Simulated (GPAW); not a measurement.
# The Mo L₃ absorption edge of Na₂MoO₄ with and without a core hole

Na₂MoO₄, cubic, space group Fd3̄m (No. 227), with a = 9.109 Å. Nearest to the absorbing atom are four O at 1.77 Å. GPAW gave the spectrum, with LDA and dipole transitions into the empty bands. The lines are broadened by a Gaussian of 1.78 eV full width that widens to 3.5 eV at 25 eV.

Both curves are for the same site and scaled to the same mean over the first 20 eV, so a change of the whole doesn't show. Each counts energy from its own lowest empty level, which the hole pulls down as well. On this axis features above it can thus move up, and out of the first few eV.

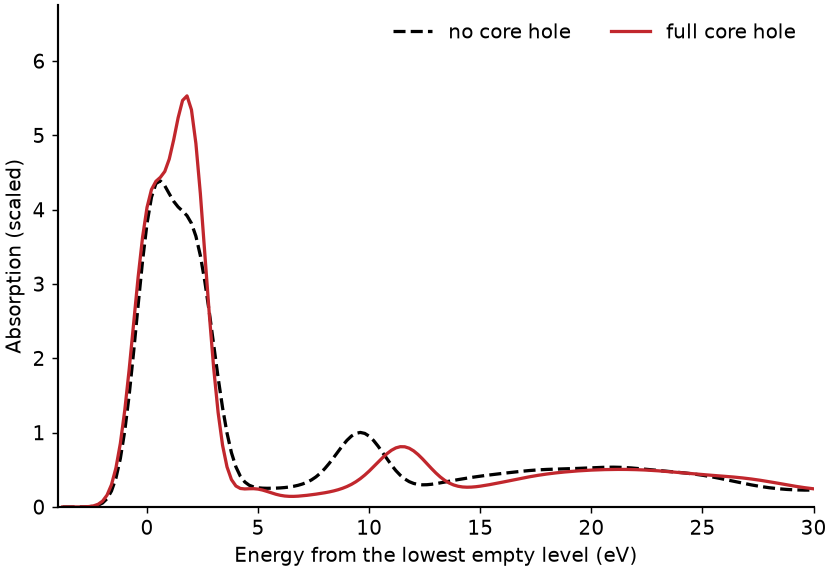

With the hole, the first 6 eV of the scaled curve hold 11 % more weight than without it. Point by point the curves differ by up to 29 % of the greatest height. Only the L₃ part is shown: the L₂ edge isn't added. The holes repeat every 6.4 Å, close enough that they may still act on each other. Part of the fall towards the end of the range may be lost weight, since the method's partial waves grow incomplete there.

Unless a measurement is named, the values are calculated.

Wall times of the underlying runs (GPAW, LDA, Na2MoO4, 14 atoms, cutoff 500 eV), all on 4 MPI ranks of Intel Xeon Platinum 8488C (Sapphire Rapids), shared host:

| run | k-mesh | spectrum's k-mesh | empty bands | core hole | wall time |
| --- | --- | --- | --- | --- | --- |
| SCF | 5×5×5 | – | – | – | 30 s |
| core-level spectrum | 5×5×5 | 4×4×4 | 125 | – | 55 s |
| core-level spectrum | 4×4×4 | 4×4×4 | 125 | FCH | 48 s |
